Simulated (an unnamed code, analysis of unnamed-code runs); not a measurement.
# How high are the jumps of point defects in TaAlO₄ (C2/m)?

Aim: rank jumps of point defects in TaAlO₄ (C2/m) by their barriers, and see how firm the order is.

Plane-wave DFT (LDA) in the unnamed code. For each hop both ends were relaxed and joined by a climbing-image band in a supercell, at fixed charge and with no image-charge correction. Cells with an odd electron count are spin-polarised. Left out are bands with an unsampled step, a second maximum, a lower structure on the way or a barrier under 0.03 eV, hosts that distort, and hops whose barrier moves by over a quarter on a mesh of more points; some further systems are held out of this collection. These are calculated values, not measurements.

### Step 1. The hops

A hop between unlike places has two barriers. The larger one, the climb from the lower place, is used for the ranking. Forward is the direction in which the atom was set to move. A move is called local where the atom goes under 2 Å and keeps its one covalent partner, or under 1.7 Å into a vacancy: alone, such a move is unlikely to carry an atom through the crystal.

```csv
hop,charge,kind,largest displacement of an atom (Å),forward (eV),backward (eV),host atoms,k-points,core time
"V_O hop, path a",+2,jump,2.02,0.19,0.19,48,the zone centre alone,11 min
"V_O hop, path b",+2,jump,1.97,1.26,0.11,48,the zone centre alone,19 min
"V_O hop, path a",+1,jump,2.37,1.41,1.41,48,the zone centre alone,57 min
"V_O hop, path b",+1,jump,2.32,1.68,1.29,48,the zone centre alone,29 min
"V_O hop, path c",+2,jump,2.26,2.05,1.48,48,the zone centre alone,6.4 min
"V_O hop, path b",0,jump,2.41,2.23,2.16,48,the zone centre alone,18 min
"V_O hop, path a",0,jump,2.44,3.24,3.24,48,the zone centre alone,13 min
"V_O hop, path c",0,jump,2.48,3.62,3.62,48,the zone centre alone,6.7 min
```

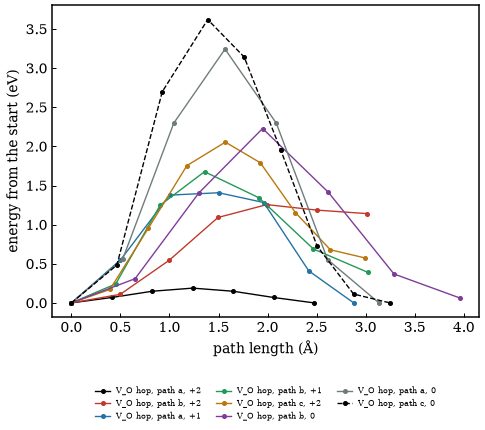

Energy along the bands.

### Step 2. The surroundings of the moving atom

For the atom that moves farthest (on an interstitialcy path it can be the one pushed off its site), the atoms within 15 % of the nearest distance describe the place that it leaves and the one that it passes.

```csv
hop,charge,at the start,at the top,larger barrier (eV)
"V_O hop, path a",+2,2 Ta at 1.89 to 2.10 Å and 1 Al at 2.02 Å,2 Ta at 1.87 Å,0.19
"V_O hop, path b",+2,2 Ta at 1.95 to 2.01 Å and 1 Al at 1.99 Å,1 Al at 1.72 Å and 1 Ta at 1.85 Å,1.26
"V_O hop, path a",+1,1 Ta at 1.87 Å and 1 Al at 1.88 Å,2 Ta at 1.87 Å,1.41
"V_O hop, path b",+1,1 Al at 1.94 Å and 2 Ta at 1.95 to 1.98 Å,1 Al at 1.72 Å and 1 Ta at 1.81 Å,1.68
"V_O hop, path c",+2,1 Al at 1.82 Å and 1 Ta at 1.95 Å,1 Al at 1.71 Å and 1 Ta at 1.89 Å,2.05
"V_O hop, path b",0,1 Al at 1.92 Å and 2 Ta at 1.95 Å,1 Al at 1.70 Å and 1 Ta at 1.84 Å,2.23
"V_O hop, path a",0,1 Al at 1.84 Å and 1 Ta at 1.87 Å,2 Ta at 1.88 Å,3.24
"V_O hop, path c",0,1 Al at 1.81 Å and 1 Ta at 1.88 Å,1 Al at 1.67 Å and 1 Ta at 1.85 Å,3.62
```

### Step 3. Checks on the paths found

Single points at start, top and end test the functional without new bands. The modes of the moving atom, with the host held, give a rough attempt frequency.

Forward barriers in eV:

```csv
hop,charge,band,PBEsol,attempt frequency (THz)
"V_O hop, path b",+2,1.26,1.29,-
"V_O hop, path b",+1,1.68,1.84,10.2
"V_O hop, path b",0,2.23,2.39,9.8
```

### Step 4. Summary of results

- larger barrier, V_O hop, path a, charge plus 2: 0.19 eV
- larger barrier, V_O hop, path b, charge plus 2: 1.26 eV
- larger barrier, V_O hop, path a, charge plus 1: 1.41 eV
- larger barrier, V_O hop, path b, charge plus 1: 1.68 eV
- larger barrier, V_O hop, path c, charge plus 2: 2.05 eV
- larger barrier, V_O hop, path b, charge 0: 2.23 eV
- larger barrier, V_O hop, path a, charge 0: 3.24 eV
- larger barrier, V_O hop, path c, charge 0: 3.62 eV

Of the jumps kept, the larger barrier is lowest for V_O hop, path a at charge +2 (0.19 eV) and highest for V_O hop, path c at charge 0 (3.62 eV). With an assumed prefactor of 1e13 per second, one uphill hop a second along one path needs about 70 K for V_O hop, path a (+2) and 1400 K for V_O hop, path c (0). Of the paths run at two charges, V_O hop, path a changes most, by the larger barrier: 0.19 eV at +2 and 3.24 eV at 0. The displacement differs between the charges (2.02 and 2.44 Å), so it isn't quite the same jump. Whether the added carriers are bound to the defect, and whether each charge is stable, wasn't tested. The sampling wasn't checked. PBEsol changes 3 forward barriers by 0.03 to 0.16 eV. These are barriers of single jumps: diffusion also needs the defects, whose formation energies aren't counted here, and a chain of jumps that crosses the crystal. Other paths weren't searched, and for 8 of the 8 hops the top wasn't tested as a first-order saddle. Periodic copies stand 7.4 Å apart or more.

Measured cost of this study's runs, whether or not they are used above (unnamed code, cutoff 420 eV), on shared hosts:

| run | level | formula | atoms | charge | k-mesh | hardware | runs | wall time |
| --- | --- | --- | --- | --- | --- | --- | --- | --- |
| cell relaxation | LDA | TaAlO4 | 12 | 0 | 8×8×5 | 4 threads of AMD EPYC 9R45 (Zen 5) | 1 | 38 s |
| relaxation of atoms | LDA | Ta8Al8O31 | 47 | 0 to +2 | 1×1×1 | 4 threads of AMD EPYC 9R45 (Zen 5) | 4 | 6.1 to 12 s each |
| nudged elastic band | LDA | Ta8Al8O31 | 47 | 0 to +2 | 1×1×1 | 4 threads of AMD EPYC 9R45 (Zen 5) | 3 | 74 to 87 s each |
| SCF | LDA | Ta8Al8O31 | 47 | 0 | 1×1×1 | 4 threads of AMD EPYC 9R45 (Zen 5) | 1 | 2.9 s |
| cell relaxation | LDA | TaAlO4 | 12 | 0 | 8×8×5 | 4 threads of Arm Neoverse V2 | 3 | 74 to 86 s each |
| relaxation of atoms | LDA | Ta8Al8O31 | 47 | 0 to +2 | 1×1×1 | 4 threads of Arm Neoverse V2 | 8 | 12 to 34 s each |
| nudged elastic band | LDA | Ta8Al8O31 | 47 | 0 to +2 | 1×1×1 | 4 threads of Arm Neoverse V2 | 5 | 2.1 to 4.2 min each |
| SCF | PBEsol | Ta8Al8O31 | 47 | 0 to +2 | 1×1×1 | 4 threads of Arm Neoverse V2 | 6 | 3.2 to 3.9 s each |
| SCF | LDA | Ta8Al8O31 | 47 | 0 to +2 | 1×1×1 | 4 threads of Arm Neoverse V2 | 3 | 4.9 to 5.1 s each |
| phonons of some atoms | LDA | Ta8Al8O31 | 47 | 0 to +2 | 1×1×1 | 4 threads of Arm Neoverse V2 | 4 | 20 s each |
| relaxation of atoms | LDA, spin-polarised | Ta8Al8O31 | 47 | +1 | 1×1×1 | 4 threads of Arm Neoverse V2 | 4 | 25 to 30 s each |
| nudged elastic band | LDA, spin-polarised | Ta8Al8O31 | 47 | +1 | 1×1×1 | 4 threads of Arm Neoverse V2 | 2 | 6.4 to 13 min each |
| SCF | PBEsol, spin-polarised | Ta8Al8O31 | 47 | +1 | 1×1×1 | 4 threads of Arm Neoverse V2 | 3 | 8.8 to 9.3 s each |
| phonons of some atoms | LDA, spin-polarised | Ta8Al8O31 | 47 | +1 | 1×1×1 | 4 threads of Arm Neoverse V2 | 2 | 42 s each |
| nudged elastic band (altered settings) | LDA, spin-polarised | Ta8Al8O31 | 47 | +1 | 1×1×1 | 4 threads of Arm Neoverse V2 | 1 | 1.9 min |

[Logs are printed without paths, hosts, clocks, repeated set-up lines and the standing remarks that a program may print on its own settings, such as how far it seeks lower states.]

[Hosts, paths, dates, database ids (printed as entryN), source tags and the programs' standing remarks are cut or masked in the printed files.]
